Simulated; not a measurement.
# H_N in Be₃N₂: formation energy and charge states

H on an N site (H_N) in Be₃N₂ (P6₃/mmc), in a supercell of 120 atoms, by r²SCAN, at geometries from PBEsol. Formation energies are given with chemical potentials of the pure elements. For N that is the N-rich limit. Other conditions shift all charge states alike, by an amount that depends on the compounds of H too. The solid line is the lowest formation energy, dotted lines continue each charge state, and the slope is the charge.

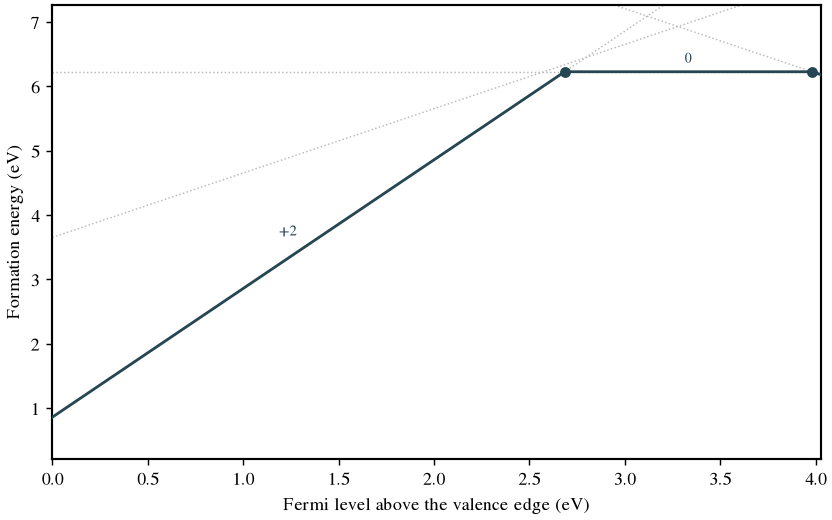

From the valence edge to the conduction edge the lowest charge state goes +2 → 0 → −1. The transition levels are ε(+2/0) = 2.68 eV and ε(0/−1) = 3.98 eV, counted from the valence edge. +1 is never the lowest state: the defect goes from +2 straight to 0, which is called negative-U behaviour. ε(0/−1) lies so close to a band edge that a cell of 120 atoms can't tell it from a shallow level.

Charge states from +3 to −1 were run. In charge state +3 carriers would sit in a band of the host, so it is left out. The corrections for finite cell size reach 0.28 eV. The gap is 4.03 eV in r²SCAN, as a rule still less than the measured one. H is taken from the pure element. If one of its compounds is more stable under these conditions, the defect costs more, by the same amount in every charge state. Whether Be₃N₂ takes this structure at room conditions isn't tested here.

Values given without a source come from calculations.

Measured cost of this study's runs, whether or not they are used above, all on 4 threads of Arm Neoverse V2, shared host:

| run | level | formula | atoms | charge | k-mesh | cutoff | wall time |
| --- | --- | --- | --- | --- | --- | --- | --- |
| SCF and fields at the nuclei | r2SCAN, spin-polarised | Be72HN47 | 120 | -1 | 1×1×1 | 500 eV | 2 min |
| SCF | r2SCAN | Be72HN47 | 120 | 0 | 1×1×1 | 500 eV | 41 s |
| SCF and fields at the nuclei | r2SCAN, spin-polarised | Be72HN47 | 120 | +1 | 1×1×1 | 500 eV | 1.8 min |
| SCF | r2SCAN | Be72HN47 | 120 | +2 | 1×1×1 | 500 eV | 40 s |
| SCF and fields at the nuclei | r2SCAN, spin-polarised | Be72HN47 | 120 | +3 | 1×1×1 | 500 eV | 1.8 min |
| SCF and fields at the nuclei | r2SCAN, spin-polarised | Be72HN47 | 120 | 0 | 1×1×1 | 500 eV | 1.8 min |
| SCF | r2SCAN | Be3N2 | 30 | 0 | 2×2×1 | 500 eV | 2.6 s |
| SCF and bands | r2SCAN | Be3N2 | 10 | 0 | 11×11×3 | 500 eV | 4.1 s |
| place-levels (post-processing) | r2SCAN | Be72HN47 | 120 | 0 | – | – | 0.47 s |

Each time is that of one step. Some steps read the files of earlier runs, which need not all be listed here.
